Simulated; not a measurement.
**Molecular dynamics, with input and output: C2H6BGaO (part 1 of 2)**

C2H6BGaO, computed with RKS r2SCAN-d4/6-31G*.

The geometry comes from this level: PBE0-D4/def2-TZVP.

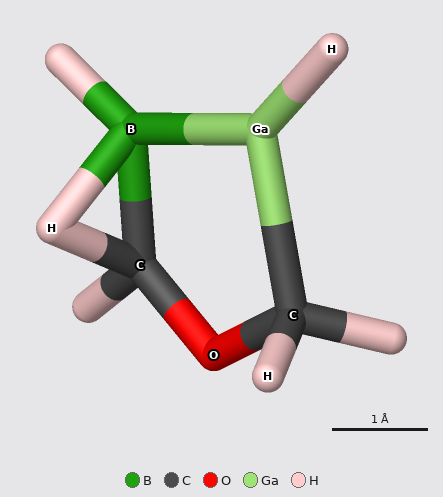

Fig. 1: The starting structure (stick view, seen at a tilt). Sticks mark near contacts.

Input:
```yaml
crystal:
  periodic: [false, false, false]
  atoms:
    - {symbol: B, position_ang: [-1.355009, -0.495339, 0.216422]}
    - {symbol: C, position_ang: [-0.098792, -0.816833, 0.977546]}
    - {symbol: O, position_ang: [1.140979, -0.384432, 0.686883]}
    - {symbol: C, position_ang: [1.274311, 0.452129, -0.485144]}
    - {symbol: Ga, position_ang: [-0.559004, 0.670368, -1.283131]}
    - {symbol: H, position_ang: [-2.387732, -0.951070, 0.595276]}
    - {symbol: H, position_ang: [-0.866317, 0.182248, 1.331264]}
    - {symbol: H, position_ang: [-0.053428, -1.456818, 1.859920]}
    - {symbol: H, position_ang: [1.999743, -0.040674, -1.140118]}
    - {symbol: H, position_ang: [1.735028, 1.388065, -0.152372]}
    - {symbol: H, position_ang: [-0.829768, 1.452346, -2.606555]}
basis:
  gaussian: {orbitals: "6-31G*"}
hamiltonian: {xc: {name: r2SCAN}, dispersion: d4}
md: {timestep: 1 fs, n_steps: 50, ensemble: nve, temperature: 1500, initial_velocities: maxwell_boltzmann, seed: 201}
```

Run as:
```bash
dft run in.yaml --threads 4 --pin off --events-out ev --progress --plain --max-ram 10444MiB
```

The program's output:
```
Functional definition: r2SCAN
  name "r2SCAN"
  cite "Furness, Kaplan, Ning, Perdew & Sun, J. Phys. Chem. Lett. 11, 8208 (2020) doi:10.1021/acs.jpclett.0c02405"
  cite "Furness, Kaplan, Ning, Perdew & Sun, J. Phys. Chem. Lett. 11, 9248 (2020) doi:10.1021/acs.jpclett.0c03077"
  parent r2scan
  parameter k0 = 0.174
  parameter k1 = 0.065
  parameter a1 = 4.9479
  exchange = r2scan_x(k0 = k0, k1 = k1, a1 = a1)
  correlation = r2scan_c
1266 factors; their error is unknown
mean field evaluation 1: about -57254.3651 eV, gradient 5.1e1 eV
mean field evaluation 2: about -57238.9464 eV, gradient 9.3e1 eV
mean field evaluation 4: about -57260.1139 eV, gradient 7.3e0 eV
mean field evaluation 8: about -57260.2323 eV, gradient 1.7e-1 eV
mean field evaluation 16: about -57260.1655 eV, gradient 7.4e-4 eV
mean field -57260.16553138 eV, -2104.2722709442 hartree, gradient 2.8e-5 eV, S^2 0.000000; 0 other end points of the search recorded, 0 dependent functions left out
the calculation of the forces begins
reference -57260.16554490 eV, -2104.2722714407 hartree; 31, 31 occupied and 76, 76 virtual orbitals, 1266 factors
md step     0: t =     0.00 fs  T =  1500.0 K  F+E_penalty+E_count = -57260.22319072 eV  E_kin = 1.745010 eV  conserved = -57258.47818074 eV  (29 SCF iters)
these checks for a lower state are left out or cut short: starts, cluster_reference, orbital_swaps, neighbouring_geometries, increment
1266 factors; their error is unknown
mean field -57259.99158712 eV, -2104.2658786103 hartree, gradient 9.5e-6 eV, S^2 0.000000; 0 other end points of the search recorded, 0 dependent functions left out
the calculation of the forces begins
reference -57259.99160064 eV, -2104.2658791071 hartree; 31, 31 occupied and 76, 76 virtual orbitals, 1266 factors
md step     1: t =     1.00 fs  T =  1357.3 K  F+E_penalty+E_count = -57260.04935524 eV  E_kin = 1.579007 eV  conserved = -57258.47034814 eV  (31 SCF iters, 3 dispersion substeps)
[... from here on the SCF iterations and repeated set-up lines of each step are left out, up to the last step ...]
md step     2: t =     2.00 fs  T =  1104.4 K  F+E_penalty+E_count = -57259.72703955 eV  E_kin = 1.284828 eV  conserved = -57258.44221118 eV  (31 SCF iters, 3 dispersion substeps)
md step     3: t =     3.00 fs  T =  1016.1 K  F+E_penalty+E_count = -57259.63331199 eV  E_kin = 1.182108 eV  conserved = -57258.45120390 eV  (31 SCF iters, 3 dispersion substeps)
md step     4: t =     4.00 fs  T =  1027.7 K  F+E_penalty+E_count = -57259.66489656 eV  E_kin = 1.195585 eV  conserved = -57258.46931167 eV  (31 SCF iters, 3 dispersion substeps)
md step     5: t =     5.00 fs  T =   932.6 K  F+E_penalty+E_count = -57259.54825254 eV  E_kin = 1.084911 eV  conserved = -57258.46334106 eV  (31 SCF iters, 3 dispersion substeps)
md step     6: t =     6.00 fs  T =   750.3 K  F+E_penalty+E_count = -57259.32517424 eV  E_kin = 0.872886 eV  conserved = -57258.45228802 eV  (31 SCF iters, 3 dispersion substeps)
md step     7: t =     7.00 fs  T =   604.7 K  F+E_penalty+E_count = -57259.14997292 eV  E_kin = 0.703508 eV  conserved = -57258.44646472 eV  (32 SCF iters, 3 dispersion substeps)
md step     8: t =     8.00 fs  T =   573.9 K  F+E_penalty+E_count = -57259.11406687 eV  E_kin = 0.667647 eV  conserved = -57258.44641940 eV  (31 SCF iters, 3 dispersion substeps)
md step     9: t =     9.00 fs  T =   660.3 K  F+E_penalty+E_count = -57259.21942843 eV  E_kin = 0.768174 eV  conserved = -57258.45125429 eV  (31 SCF iters, 3 dispersion substeps)
md step    10: t =    10.00 fs  T =   798.2 K  F+E_penalty+E_count = -57259.38902356 eV  E_kin = 0.928554 eV  conserved = -57258.46046944 eV  (31 SCF iters, 3 dispersion substeps)
md step    11: t =    11.00 fs  T =   868.7 K  F+E_penalty+E_count = -57259.48172521 eV  E_kin = 1.010547 eV  conserved = -57258.47117816 eV  (31 SCF iters, 3 dispersion substeps)
md step    12: t =    12.00 fs  T =   763.9 K  F+E_penalty+E_count = -57259.35802445 eV  E_kin = 0.888722 eV  conserved = -57258.46930289 eV  (31 SCF iters, 3 dispersion substeps)
md step    13: t =    13.00 fs  T =   562.6 K  F+E_penalty+E_count = -57259.09742194 eV  E_kin = 0.654472 eV  conserved = -57258.44294988 eV  (31 SCF iters, 3 dispersion substeps)
md step    14: t =    14.00 fs  T =   537.7 K  F+E_penalty+E_count = -57259.06897382 eV  E_kin = 0.625498 eV  conserved = -57258.44347588 eV  (31 SCF iters, 3 dispersion substeps)
md step    15: t =    15.00 fs  T =   687.0 K  F+E_penalty+E_count = -57259.26774312 eV  E_kin = 0.799206 eV  conserved = -57258.46853703 eV  (31 SCF iters, 3 dispersion substeps)
md step    16: t =    16.00 fs  T =   752.0 K  F+E_penalty+E_count = -57259.34293729 eV  E_kin = 0.874787 eV  conserved = -57258.46814994 eV  (32 SCF iters, 3 dispersion substeps)
md step    17: t =    17.00 fs  T =   680.6 K  F+E_penalty+E_count = -57259.24907302 eV  E_kin = 0.791747 eV  conserved = -57258.45732559 eV  (32 SCF iters, 3 dispersion substeps)
md step    18: t =    18.00 fs  T =   585.3 K  F+E_penalty+E_count = -57259.13085876 eV  E_kin = 0.680953 eV  conserved = -57258.44990526 eV  (32 SCF iters, 3 dispersion substeps)
md step    19: t =    19.00 fs  T =   564.1 K  F+E_penalty+E_count = -57259.10384245 eV  E_kin = 0.656256 eV  conserved = -57258.44758620 eV  (32 SCF iters, 3 dispersion substeps)
md step    20: t =    20.00 fs  T =   649.8 K  F+E_penalty+E_count = -57259.20604060 eV  E_kin = 0.755933 eV  conserved = -57258.45010744 eV  (32 SCF iters, 3 dispersion substeps)
md step    21: t =    21.00 fs  T =   807.8 K  F+E_penalty+E_count = -57259.39722760 eV  E_kin = 0.939732 eV  conserved = -57258.45749580 eV  (31 SCF iters, 3 dispersion substeps)
md step    22: t =    22.00 fs  T =   942.5 K  F+E_penalty+E_count = -57259.56391459 eV  E_kin = 1.096409 eV  conserved = -57258.46750515 eV  (32 SCF iters, 3 dispersion substeps)
md step    23: t =    23.00 fs  T =   945.8 K  F+E_penalty+E_count = -57259.56913733 eV  E_kin = 1.100287 eV  conserved = -57258.46885011 eV  (32 SCF iters, 3 dispersion substeps)
md step    24: t =    24.00 fs  T =   837.2 K  F+E_penalty+E_count = -57259.42497238 eV  E_kin = 0.973909 eV  conserved = -57258.45106320 eV  (31 SCF iters, 3 dispersion substeps)
md step    25: t =    25.00 fs  T =   796.4 K  F+E_penalty+E_count = -57259.37578882 eV  E_kin = 0.926502 eV  conserved = -57258.44928640 eV  (31 SCF iters, 3 dispersion substeps)
md step    26: t =    26.00 fs  T =   843.8 K  F+E_penalty+E_count = -57259.44762220 eV  E_kin = 0.981578 eV  conserved = -57258.46604423 eV  (31 SCF iters, 3 dispersion substeps)
md step    27: t =    27.00 fs  T =   822.7 K  F+E_penalty+E_count = -57259.42036757 eV  E_kin = 0.957137 eV  conserved = -57258.46323019 eV  (31 SCF iters, 3 dispersion substeps)
md step    28: t =    28.00 fs  T =   731.6 K  F+E_penalty+E_count = -57259.30336463 eV  E_kin = 0.851129 eV  conserved = -57258.45223599 eV  (31 SCF iters, 3 dispersion substeps)
md step    29: t =    29.00 fs  T =   686.3 K  F+E_penalty+E_count = -57259.24582799 eV  E_kin = 0.798444 eV  conserved = -57258.44738383 eV  (31 SCF iters, 3 dispersion substeps)
md step    30: t =    30.00 fs  T =   752.0 K  F+E_penalty+E_count = -57259.32415709 eV  E_kin = 0.874777 eV  conserved = -57258.44937967 eV  (32 SCF iters, 3 dispersion substeps)
md step    31: t =    31.00 fs  T =   907.9 K  F+E_penalty+E_count = -57259.51103873 eV  E_kin = 1.056235 eV  conserved = -57258.45480346 eV  (32 SCF iters, 3 dispersion substeps)
md step    32: t =    32.00 fs  T =  1080.2 K  F+E_penalty+E_count = -57259.71919699 eV  E_kin = 1.256685 eV  conserved = -57258.46251169 eV  (31 SCF iters, 3 dispersion substeps)
md step    33: t =    33.00 fs  T =  1164.3 K  F+E_penalty+E_count = -57259.82580574 eV  E_kin = 1.354435 eV  conserved = -57258.47137074 eV  (30 SCF iters, 3 dispersion substeps)
md step    34: t =    34.00 fs  T =  1067.6 K  F+E_penalty+E_count = -57259.71193875 eV  E_kin = 1.241959 eV  conserved = -57258.46997947 eV  (31 SCF iters, 3 dispersion substeps)
md step    35: t =    35.00 fs  T =   852.2 K  F+E_penalty+E_count = -57259.43918674 eV  E_kin = 0.991381 eV  conserved = -57258.44780564 eV  (31 SCF iters, 3 dispersion substeps)
md step    36: t =    36.00 fs  T =   745.7 K  F+E_penalty+E_count = -57259.31513215 eV  E_kin = 0.867524 eV  conserved = -57258.44760818 eV  (32 SCF iters, 3 dispersion substeps)
md step    37: t =    37.00 fs  T =   757.6 K  F+E_penalty+E_count = -57259.34736301 eV  E_kin = 0.881332 eV  conserved = -57258.46603053 eV  (32 SCF iters, 3 dispersion substeps)
md step    38: t =    38.00 fs  T =   701.3 K  F+E_penalty+E_count = -57259.27939804 eV  E_kin = 0.815896 eV  conserved = -57258.46350211 eV  (32 SCF iters, 3 dispersion substeps)
md step    39: t =    39.00 fs  T =   562.0 K  F+E_penalty+E_count = -57259.10745654 eV  E_kin = 0.653791 eV  conserved = -57258.45366602 eV  (32 SCF iters, 3 dispersion substeps)
md step    40: t =    40.00 fs  T =   446.8 K  F+E_penalty+E_count = -57258.96717917 eV  E_kin = 0.519821 eV  conserved = -57258.44735787 eV  (32 SCF iters, 3 dispersion substeps)
md step    41: t =    41.00 fs  T =   441.4 K  F+E_penalty+E_count = -57258.95879601 eV  E_kin = 0.513463 eV  conserved = -57258.44533306 eV  (32 SCF iters, 3 dispersion substeps)
md step    42: t =    42.00 fs  T =   571.4 K  F+E_penalty+E_count = -57259.11351679 eV  E_kin = 0.664758 eV  conserved = -57258.44875901 eV  (33 SCF iters, 3 dispersion substeps)
md step    43: t =    43.00 fs  T =   787.1 K  F+E_penalty+E_count = -57259.37439175 eV  E_kin = 0.915662 eV  conserved = -57258.45873002 eV  (32 SCF iters, 3 dispersion substeps)
md step    44: t =    44.00 fs  T =   963.5 K  F+E_penalty+E_count = -57259.59063381 eV  E_kin = 1.120872 eV  conserved = -57258.46976144 eV  (32 SCF iters, 3 dispersion substeps)
md step    45: t =    45.00 fs  T =   988.0 K  F+E_penalty+E_count = -57259.61555602 eV  E_kin = 1.149418 eV  conserved = -57258.46613769 eV  (32 SCF iters, 3 dispersion substeps)
md step    46: t =    46.00 fs  T =   918.9 K  F+E_penalty+E_count = -57259.51926969 eV  E_kin = 1.068966 eV  conserved = -57258.45030346 eV  (31 SCF iters, 3 dispersion substeps)
md step    47: t =    47.00 fs  T =   900.6 K  F+E_penalty+E_count = -57259.50508573 eV  E_kin = 1.047730 eV  conserved = -57258.45735564 eV  (32 SCF iters, 3 dispersion substeps)
md step    48: t =    48.00 fs  T =   885.8 K  F+E_penalty+E_count = -57259.49587044 eV  E_kin = 1.030500 eV  conserved = -57258.46537085 eV  (32 SCF iters, 3 dispersion substeps)
md step    49: t =    49.00 fs  T =   785.5 K  F+E_penalty+E_count = -57259.37215911 eV  E_kin = 0.913827 eV  conserved = -57258.45833211 eV  (32 SCF iters, 3 dispersion substeps)
these checks for a lower state are left out or cut short: starts, cluster_reference, orbital_swaps, neighbouring_geometries, increment
1266 factors; their error is unknown
mean field -57259.15470357 eV, -2104.2351237073 hartree, gradient 2.3e-5 eV, S^2 0.000000; 0 other end points of the search recorded, 0 dependent functions left out
the calculation of the forces begins
reference -57259.15471736 eV, -2104.2351242139 hartree; 31, 31 occupied and 76, 76 virtual orbitals, 1266 factors
1266 factors; their error is unknown
mean field evaluation 416: about -57245.3839 eV, gradient 7.3e1 eV
mean field -57259.15470357 eV, -2104.2351237073 hartree, gradient 2.4e-5 eV, S^2 0.000000; 1 other end points of the search recorded, 0 dependent functions left out
the calculation of the forces begins
reference -57259.15471736 eV, -2104.2351242139 hartree; 31, 31 occupied and 76, 76 virtual orbitals, 1266 factors
md step    50: t =    50.00 fs  T =   656.7 K  F+E_penalty+E_count = -57259.21428117 eV  E_kin = 0.763912 eV  conserved = -57258.45036896 eV  (34 SCF iters, 3 dispersion substeps)
```

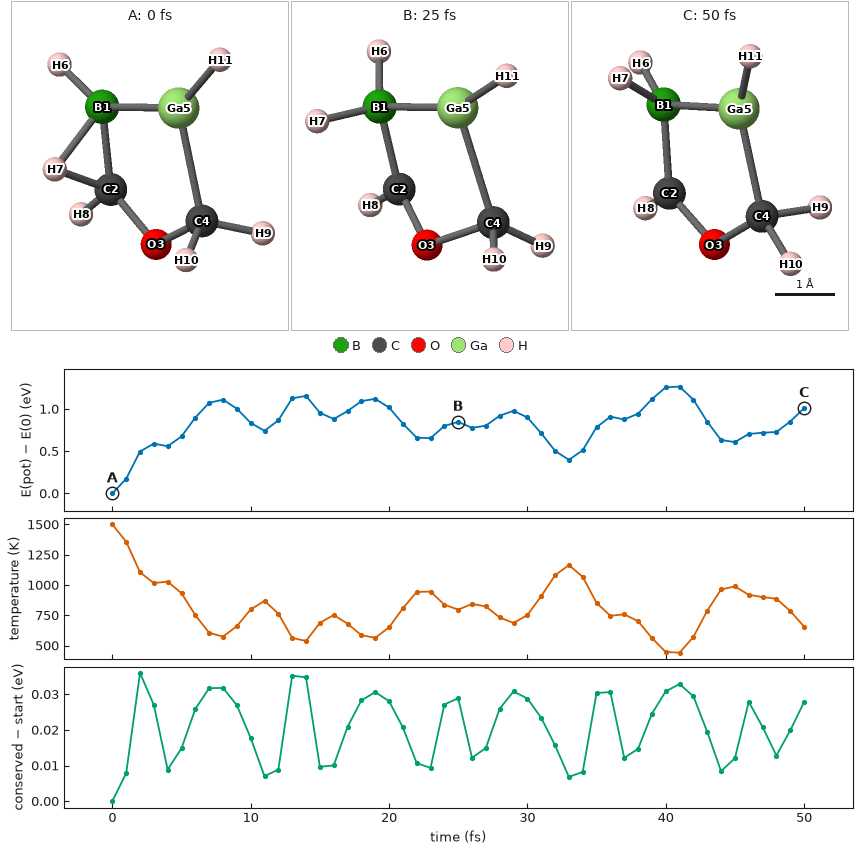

Fig. 2: Frames of the molecular dynamics (ball-and-stick, seen at a tilt) above the curves, on which the letters mark them. The trajectory kept here has 51 frames over 50 fs. The temperature starts at 1500 K, ranges from 441 to 1500 K and averages 801 K over the second half. The potential energy ends 1.009 eV above its first value. The conserved quantity stays within 0.036 eV. After an unweighted best fit of the last frame on the first, the root-mean-square displacement is 0.58 Å, and H7 has moved furthest (1.49 Å).

```
Total energy: -57259.21429496 eV, -2104.2373136503 hartree
Atom 0 at    -1.353312    -0.566918     0.212946 Å, force    -0.565706     0.974606     0.521527 eV/Å
Atom 1 at    -0.021693    -0.767996     1.025480 Å, force    -3.384653    -1.478870    -0.183521 eV/Å
Atom 2 at     1.152390    -0.376248     0.709555 Å, force     2.170830     1.216378    -0.544394 eV/Å
Atom 3 at     1.217416     0.457462    -0.530819 Å, force     2.964270     0.354313    -1.176462 eV/Å
Atom 4 at    -0.545982     0.679025    -1.265258 Å, force    -1.154019    -1.072701     0.983488 eV/Å
Atom 5 at    -2.210540    -1.408418     0.419857 Å, force     0.374772     0.134742     0.010761 eV/Å
Atom 6 at    -2.094195     0.532727     0.298212 Å, force     1.352389    -0.710237    -0.118491 eV/Å
Atom 7 at    -0.061317    -1.613796     1.784676 Å, force     0.864915     0.952395    -0.613227 eV/Å
Atom 8 at     1.595752    -0.284134    -1.275913 Å, force    -0.496062    -0.510723     0.142929 eV/Å
Atom 9 at     2.194977     1.106392    -0.708381 Å, force    -1.973006    -0.625981     1.861809 eV/Å
Atom 10 at    -1.167910     1.634759    -2.216807 Å, force    -0.153731     0.766081    -0.884419 eV/Å
Dipole moment:     0.487392     0.100994    -0.097438 e Å
```

Trajectory as extended XYZ (Å, eV, eV/Å), 19 of the 51 frames kept, from step=0 to step=50:
```
11
Properties=species:S:1:pos:R:3:forces:R:3 step=0 time_fs=0.0 energy=-57260.22319 temperature=1500.0
B    -1.3550   -0.4953    0.2164   -0.1780   0.1410  -0.2520
C    -0.0988   -0.8168    0.9775   -0.1182  -0.2085   0.0096
O     1.1410   -0.3844    0.6869    0.4224  -0.1236   0.2939
C     1.2743    0.4521   -0.4851   -0.1650   0.2215  -0.3357
Ga   -0.5590    0.6704   -1.2831   -0.0763  -0.0425   0.0762
H    -2.3877   -0.9511    0.5953   -0.0657  -0.0380   0.0461
H    -0.8663    0.1822    1.3313   -0.0735   0.1084   0.0046
H    -0.0534   -1.4568    1.8599    0.0691  -0.0661   0.1346
H     1.9997   -0.0407   -1.1401    0.0866  -0.0853  -0.0489
H     1.7350    1.3881   -0.1524    0.0672   0.0910   0.0733
H    -0.8298    1.4523   -2.6066    0.0314   0.0022  -0.0017
11
Properties=species:S:1:pos:R:3:forces:R:3 step=3 time_fs=3.0 energy=-57259.63331 temperature=1016.1
B    -1.3772   -0.4803    0.1924    1.0589  -0.2726   1.2741
C    -0.0628   -0.8468    0.9931   -2.9388   1.1392  -2.2511
O     1.1094   -0.3620    0.7067    2.8562   0.3393  -0.3413
C     1.3340    0.4417   -0.5259   -3.1638  -2.7500  -0.9030
Ga   -0.5674    0.6697   -1.2772    0.6030   0.5543  -0.8962
H    -2.4180   -0.9560    0.5194   -0.0663  -0.1242   0.0084
H    -0.9523    0.1185    1.4175   -0.0956   0.0728  -0.6274
H    -0.0477   -1.4341    1.8668    0.2835  -1.0266   1.2518
H     2.1190    0.0587   -1.1633    0.1092  -1.3360  -0.1197
H     1.7732    1.2918   -0.2382    1.4069   3.8734   1.8120
H    -0.6965    1.5085   -2.6826   -0.0530  -0.4695   0.7923
```

The run behind this (11 atoms in its input) took 69 s of wall time on 4 threads of Intel Xeon Platinum 8581C. The host was shared with other jobs. The program was a development build.
